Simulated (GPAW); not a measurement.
# Energy mapping worked by hand: GdN

Aim: get Heisenberg couplings of GdN from the energies of collinear orders, with pencil and paper, and test them on an order left out of the fit.

Main program and level: GPAW 26.7.0; PBE with U = 6 eV on Gd f; plane waves with GPAW's PAW setups, scalar-relativistic.

The database entry behind the starting cell differs from later determinations by our own check (about 0.3 % long), so it need not match the best structure at ambient conditions.

## (1) The starting structure

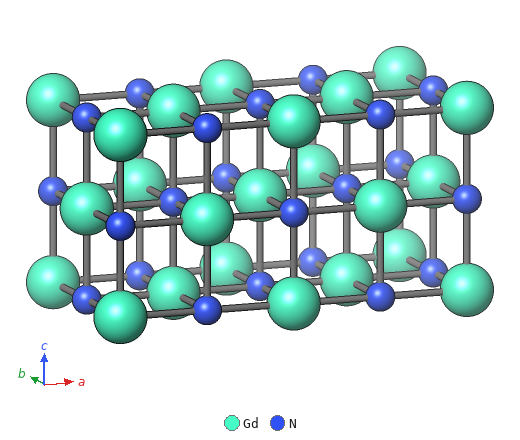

The cell as given, slightly off an axis (gadolinium teal, nitrogen blue). 2×1×1 cells are drawn. This picture shows the conventional cell, with its axes. Some periodic images of atoms are drawn too.

Coordinates:

```cif
data_structure
_symmetry_space_group_name_H-M 'Fm-3m'
_symmetry_Int_Tables_number 225
_cell_length_a 4.9990
_cell_length_b 4.9990
_cell_length_c 4.9990
_cell_angle_alpha 90.000
_cell_angle_beta 90.000
_cell_angle_gamma 90.000
_cell_volume 124.93
loop_
_atom_site_label
_atom_site_type_symbol
_atom_site_symmetry_multiplicity
_atom_site_Wyckoff_symbol
_atom_site_fract_x
_atom_site_fract_y
_atom_site_fract_z
_atom_site_occupancy
Gd1 Gd 4 a 0.00000 0.00000 0.00000 1
N1 N 4 b 0.50000 0.00000 0.00000 1
```

## (2) The parallel order

All energies count from this run. A Hubbard U of customary size acts on the open shell; it was not fitted to this crystal.

Contents of order1.py:

```python
import json
import numpy as np
from ase import Atoms
from ase.parallel import paropen, parprint
from gpaw import GPAW

atoms = Atoms(['Gd', 'N'],
    cell=[[0.0, 2.4995, 2.4995],
         [2.4995, 0.0, 2.4995],
         [2.4995, 2.4995, 0.0]],
    scaled_positions=[[0.0, 0.0, 0.0],
         [0.5, 0.5, 0.5]],
    pbc=True,
    magmoms=[7.0, 0.0])
atoms.calc = GPAW(mode={'name': 'pw', 'ecut': 700},
    xc='PBE',
    kpts={'size': (8, 8, 8), 'gamma': True},
    occupations={'name': 'fermi-dirac', 'width': 0.05},
    convergence={'density': 1e-05, 'energy': 1e-05},
    maxiter=200,
    setups={'Gd': ':f,6.0'},
    symmetry={'tolerance': 1e-4},
    txt='order1.txt')
e = atoms.get_potential_energy(force_consistent=True)
res = {'free_energy': e, 'energy_sigma0': atoms.get_potential_energy(), 'fermi_energy': atoms.calc.get_fermi_level()}
res['moments'] = atoms.get_magnetic_moments().tolist()
res['total'] = atoms.get_magnetic_moment()
parprint('site moments (muB):', np.round(res['moments'], 3))
parprint(f"total moment: {res['total']:.3f} muB")
parprint(f'free energy: {e:.6f} eV')
atoms.calc.write('order1.gpw')
n = atoms.calc.get_pseudo_density()
up, down = (atoms.calc.get_pseudo_density(spin=i) for i in (0, 1))
np.savez('grids.npz', density=n, spin=up - down)
with paropen('results.json', 'w') as f:
    json.dump(res, f)
```

The run is started by

```sh
> OMP_NUM_THREADS=1 mpirun -n 4 gpaw python order1.py > order1.log
```

The log of the run:

```text
site moments (muB): [ 6.941 -0.062]
total moment: 7.000 muB
free energy: -25.104492 eV

--- order1.txt ---
Input parameters:
  mode=PW(ecut=700),
  convergence={'density': 1e-05, 'energy': 1e-05},
  kpts=MonkhorstPack(size=(8, 8, 8), gamma=True),
  maxiter=200,
  occupations=Occupations(name='fermi-dirac', width=0.05),
  setups={'Gd': ':f,6.0'},
  symmetry=Symmetry(tolerance=0.0001),
  xc=XC(name='PBE')

[...]
|          5 |         4.151 |     1.000 |         9.854 |     1.000 |
[...]
|         15 |        12.872 |     0.000 |        15.743 |     0.000 |
|         16 |        12.873 |     0.000 |        15.929 |     0.000 |
|         17 |        12.873 |     0.000 |        15.929 |     0.000 |
|        ... |               |           |               |           |
|         21 |        20.813 |     0.000 |        22.441 |     0.000 |

No gap
No difference between direct/indirect transitions

[key lines of the parts left out:]
Free energy:     -25.104492
Converged in 14 steps
dipole moment: (-27.915294, -27.915294, -27.915294)  # |e|*Ang
Fermi level: 10.237
```

Wall time 18 s (4 MPI ranks of Intel Xeon Platinum 8488C (Sapphire Rapids), shared host); peak memory 0.87 GiB.

Spin moment in the augmentation sphere by atom:

```
atom  spin moment in the augmentation sphere (μB)
 Gd1                                         6.94
  N2                                        -0.06
```

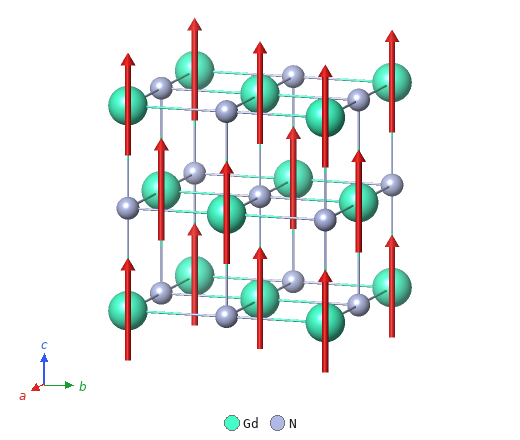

Spin moment in the augmentation sphere as arrows, the longest 6.94 μB. Up and down stand for the sign. Arrows give size and sign along the axis of quantisation, drawn up and down the page. Some periodic images of atoms are drawn too.

Read from the output:

| Quantity | Value |
| --- | --- |
| magnetization | 7.000 μB |
| final state | ferromagnetic |

After 14 cycles the largest moment stands at 6.94 μB.

## (3) The orders used for the fit

The other orders were run with the same settings, on meshes that hold the same points. Free energies (smearing 0.05 eV, its entropy term included) are divided by the number of Gd atoms; q is in fractions of the reciprocal vectors of the first run's cell.

```
              order  atoms   mesh  free energy (eV)  eV per Gd  largest moment (μB)
                F +      2  8×8×8          -25.1045   -25.1045                 6.94
AF q=(0,1/2,1/2) +-      4  8×4×8          -50.1905   -25.0953                 6.93
```

## (4) Counting neighbours

With E = −Σ J e_i·e_j over ordered pairs of unit vectors, turning a neighbour from parallel to opposed costs 2J a Gd atom. So an order lies 2 Σ n J over the parallel one, n being the opposed neighbours in each shell.

```
shell  distance (Å)  neighbours  opposed in AF q=(0,1/2,1/2) +-  opposed in AF q=(0,0,1/2) +-
   J1          3.53          12                               8                             6
   J2          5.00           6                               0                             6
```

Only J1 is kept.

## (5) Solving

```
2 × 8 × J1 = +9.22 meV    (AF q=(0,1/2,1/2) +-)
J1 = +0.58 meV
```

## (6) The test

The couplings now give the orders that were left out:

```
2 × 6 × (+0.58) = +6.96 meV    (AF q=(0,0,1/2) +-)
```

The runs themselves:

```
            order  atoms   mesh  free energy (eV)  eV per Gd  largest moment (μB)  over the parallel order (meV)  foretold (meV)
AF q=(0,0,1/2) +-      4  8×8×4          -50.1930   -25.0965                 6.93                          +7.99           +6.96
```

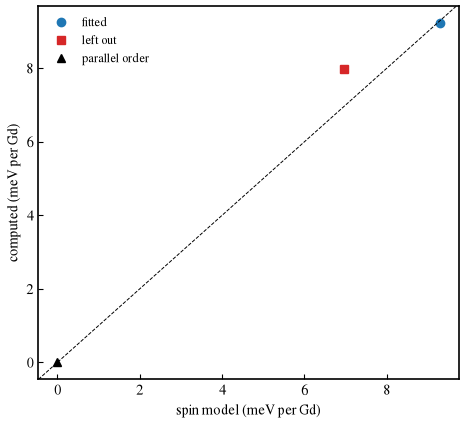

Computed energies of the orders against the model; the dashed line marks agreement.

## (7) One more shell

The miss asks for the next shell, which takes one more order into the fit and leaves none for a test.

```
2 × 8 × J1 = +9.22 meV    (AF q=(0,1/2,1/2) +-)
2 × 6 × J1 + 2 × 6 × J2 = +7.99 meV    (AF q=(0,0,1/2) +-)
J1 = +0.58 meV
J2 = +0.09 meV
```

## (8) Mean-field temperature

```
gain of F + over disorder = (12 − 2 × 0) × (+0.58) + (6 − 2 × 0) × (+0.09) = 7.5 meV
T = 2 × 7.5 / (3 × 0.08617) = 58 K
```

## (9) Results

| Item | Value |
| --- | --- |
| J1 (Gd–Gd at 3.53 Å) | 0.58 meV |
| largest miss on the orders left out | 1.0 meV |
| J1 with 2 shells | 0.58 meV |
| J2 with 2 shells | 0.09 meV |
| mean-field ordering temperature | 58 K |

What this shows: The model misses the order left out by 1.0 meV, 11 % of the span of the orders, so it holds only roughly. With the next shell added the couplings are J1 = +0.58 and J2 = +0.09 meV, untested. The first dropped shell that the test feels is J2 at 5.00 Å. The site moments spread by 0.22 % over the orders. In a metal couplings reach far, and the mesh was not tested. The couplings are effective ones: further shells with opposed neighbours are folded into them or show in the miss. Mean field overstates the temperature of the model, and classical spins understate it for small quantum spins, by up to the factor (S+1)/S: about 1.3 for a moment of this size. A miss or a match within these factors says little. The f shell is half filled, so the spin-only picture is fair.

[Logs and program files are shortened in this print: banners, set-up blocks, solver, clock and traceback lines can be left out without a mark of their own.]

[Logs are printed without paths, hosts, clocks, repeated set-up lines and the standing remarks that a program may print on its own settings, such as how far it seeks lower states.]

[Hosts, paths, dates, database ids (printed as entryN), source tags and the programs' standing remarks are cut or masked in the printed files.]

[Where a cell is said to come from a database of computed structures, the database is the Materials Project.]
